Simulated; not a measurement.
**B₂O+ (quartet): correlated methods under varied settings**

Aim: run B₂O+ (quartet) at one geometry under a spread of methods and options, and see what each costs and gives.

The runs use an electronic-structure code, Gaussian basis; the settings change from run to run.

26 further runs of the same task are left out: 9 for a known fault of the program, 1 for a mislabelled method, 7 that didn't finish, 9 set aside as unsound or not needed.

## (1) The geometry

The geometry is a PBE0/def2-TZVP stationary point (not a proven minimum) of the parent state, kept for this charge and spin.

3 atoms, charge 1, spin multiplicity 4.

Atoms are counted from 1 here; the program's logs count them from 0.

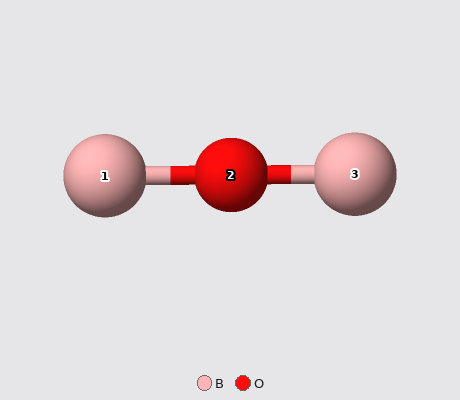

The structure; boron pink, oxygen red; atoms are numbered from 1 in the order of the file.

As a file:

```tsv
atom	x (Å)	y (Å)	z (Å)
B1	0.0000	0.0000	1.3205
O2	0.0000	0.0000	-0.0086
B3	0.0000	0.0000	-1.3119
```

## (2) BCCD(T) on ROHF/cc-pVDZ

Contents of in.yaml:

```yaml
crystal:
  periodic: [false, false, false]
  atoms:
    - {symbol: B, position_ang: [0.000000, 0.000000, 1.320500]}
    - {symbol: O, position_ang: [0.000000, 0.000000, -0.008600]}
    - {symbol: B, position_ang: [0.000000, 0.000000, -1.311900]}
basis:
  gaussian: {orbitals: cc-pVDZ}
total_charge: 1
magnetization: {spin_polarized: false, initial_magnetization: 3}
correlation: {method: bccd_t, electrons: outside_noble_gas}
accuracy: high
scf: {lower_state_search: full}
```

Command:

```bash
dft run in.yaml --threads 1 --pin off --events-out ev --progress --plain --max-ram 2393MiB
```

What it wrote (excerpt; [...] marks lines left out):

```text
Functional definition: HF
  name "HF"
  cite "Fock, Z. Phys. 61, 126 (1930) doi:10.1007/BF01340294"
  parent pbe
[...]
822 factors; integrals over basis functions are off by at most 3.1e-9 eV
[...]
mean field -3368.33520002 eV, -123.7840354611 hartree, gradient 1.0e-8 eV, S^2 3.750000; 9 other end points of the search recorded, 0 dependent functions left out
[...]
3 core orbitals not correlated: weight in the atoms' cores, before any rotation towards them, 1.000 or more for the frozen orbitals, at most 0.000 for the correlated occupied ones
reference -3368.33520002 eV, -123.7840354611 hartree; 7, 4 occupied and 32, 35 virtual orbitals, 822 factors
second order -6.80706317 eV of doubles, -0.09823093 eV of singles
cycle   1  -6.93916294 eV  change   -3.0e-2 eV  update   9.8e-2
[...]
cycle  24  -7.29444099 eV  change   3.2e-10 eV  update  7.6e-10
perturbative correction -0.26410335 eV, -0.0097056189 hartree
Total energy: -3375.89374435 eV, -124.0618068420 hartree
```

It took 2.9 s on 1 thread of Intel Xeon 6975P-C, shared host.

From the report: correlation -7.5585 eV; largest double amplitude 0.06.

## (3) CCSD(T) on UHF/def2-SVP

Contents of in.yaml:

```yaml
crystal:
  periodic: [false, false, false]
  atoms:
    - {symbol: B, position_ang: [0.000000, 0.000000, 1.320500]}
    - {symbol: O, position_ang: [0.000000, 0.000000, -0.008600]}
    - {symbol: B, position_ang: [0.000000, 0.000000, -1.311900]}
basis:
  gaussian: {orbitals: def2-SVP}
total_charge: 1
magnetization: {spin_polarized: true, initial_magnetization: 3}
correlation: {method: ccsd_t, electrons: all}
```

Launched as before.

What it wrote (excerpt; [...] marks lines left out):

```text
Functional definition: HF
  name "HF"
  cite "Fock, Z. Phys. 61, 126 (1930) doi:10.1007/BF01340294"
  parent pbe
[...]
418 factors; integrals over basis functions are off by at most 7.9e-4 eV
[...]
mean field -3365.95909313 eV, -123.6967151437 hartree, gradient 6.0e-6 eV, S^2 3.825346; 3 other end points of the search recorded, 0 dependent functions left out
determinant -3365.95909313 eV, -123.6967151437 hartree, with singles and doubles -3373.12706676 eV, -123.9601333157 hartree
determinant -3362.80281703 eV, -123.5807241361 hartree, with singles and doubles -3370.12869648 eV, -123.8499452403 hartree
reference -3365.95909313 eV, -123.6967151437 hartree; 10, 7 occupied and 32, 35 virtual orbitals, 418 factors
second order -6.80010245 eV of doubles, -0.00000000 eV of singles
cycle   1  -7.16847990 eV  change   -5.1e-4 eV  update   1.3e-3
[...]
cycle   8  -7.16913664 eV  change    8.6e-6 eV  update   3.5e-6
perturbative correction -0.23195567 eV, -0.0085242138 hartree
Total energy: -3373.36018545 eV, -123.9687002696 hartree
```

It took 1.8 s on 1 thread of Intel Xeon 6975P-C, shared host.

From the report: ⟨S²⟩ of the determinant 3.825 (pure quartet: 3.75); correlation -7.4011 eV; T1 0.019; largest double amplitude 0.06.

## (4) CCSD(T)/def2-mTZVP

Contents of in.yaml:

```yaml
crystal:
  periodic: [false, false, false]
  atoms:
    - {symbol: B, position_ang: [0.000000, 0.000000, 1.320500]}
    - {symbol: O, position_ang: [0.000000, 0.000000, -0.008600]}
    - {symbol: B, position_ang: [0.000000, 0.000000, -1.311900]}
basis:
  gaussian: {orbitals: def2-mTZVP}
total_charge: 1
magnetization: {spin_polarized: false, initial_magnetization: 3}
hamiltonian: {xc: {name: PBE0}}
correlation: {method: ccsd_t, electrons: outside_noble_gas, diis_vectors: 12}
output: {forces: true}
```

The command is unchanged.

What it wrote (excerpt; [...] marks lines left out):

```text
Functional definition: PBE0
  name "PBE0"
  cite "Adamo & Barone, J. Chem. Phys. 110, 6158 (1999) doi:10.1063/1.478522"
  cite "Perdew, Burke & Ernzerhof, Phys. Rev. Lett. 77, 3865 (1996) doi:10.1103/PhysRevLett.77.3865"
  parent pbe
[...]
560 factors; integrals over basis functions are off by at most 1.1e-3 eV
[...]
mean field -3381.94490943 eV, -124.2841830569 hartree, gradient 6.3e-6 eV, S^2 3.750000; 0 other end points of the search recorded, 0 dependent functions left out
[...]
3 core orbitals not correlated: weight in the atoms' cores, before any rotation towards them, 1.000 or more for the frozen orbitals, at most 0.000 for the correlated occupied ones
reference -3369.03166053 eV, -123.8096299127 hartree; 7, 4 occupied and 52, 55 virtual orbitals, 560 factors
second order -7.68381431 eV of doubles, -0.36914609 eV of singles
cycle   1  -7.63412533 eV  change    2.8e-1 eV  update   7.8e-2
[...]
cycle  12  -7.94561389 eV  change    1.6e-6 eV  update   1.2e-6
perturbative correction -0.34929704 eV, -0.0128364295 hartree
WARN: these amplitudes may be one of several solutions (largest doubles amplitude 0.06, level shift 0.74 eV)
[...]
Total energy: -3377.32657146 eV, -124.1144622669 hartree
Atom 0 at     0.000000     0.000000     1.320500 Å, force    -0.000000     0.000000    -1.038804 eV/Å
Atom 1 at     0.000000     0.000000    -0.008600 Å, force     0.000000     0.000000     0.269848 eV/Å
Atom 2 at     0.000000     0.000000    -1.311900 Å, force    -0.000000    -0.000000     0.768956 eV/Å
Dipole moment:    -0.000000    -0.000000    -0.041347 e Å
```

It took 8 s on 1 thread of Intel Xeon 6975P-C, shared host; peak memory 0.32 GiB.

From the report: correlation -8.2949 eV; T1 0.026; largest double amplitude 0.06. The orbitals are Kohn-Sham ones, so correlation energy and T1 don't compare with those on Hartree-Fock orbitals. The report flags that the cluster equations may have other roots.

## (5) The runs in one table

Where basis and cores are those of an earlier UCCSDT(Q)/cc-pVDZ run (-3375.9421 eV), and the state is the same kind, the miss against it is given. † marks a result that the program doubts.

```tsv
level	correlated	functions	energy (eV)	from UCCSDT(Q) (meV)	time
BCCD(T) on ROHF/cc-pVDZ	outside noble gas	42	-3375.8937	48.3	2.9 s
CCSD(T) on UHF/def2-SVP	all	42	-3373.3602		1.8 s
CCSD(T)/def2-mTZVP (on PBE0 orbitals) †	outside noble gas	62	-3377.3266		8 s
```

## (6) Results

| quantity | value |
| --- | --- |
| runs | 3 |
| quickest | CCSD(T) on UHF/def2-SVP, 1.8 s |
| slowest | CCSD(T)/def2-mTZVP (on PBE0 orbitals) †, 8 s |

What this shows: Total energies in different bases, with other cores or another treatment of relativity can't be set against each other. CCSD(T)/def2-mTZVP (on PBE0 orbitals) † took 4 times as long as CCSD(T) on UHF/def2-SVP; the jobs differ in more than the method.
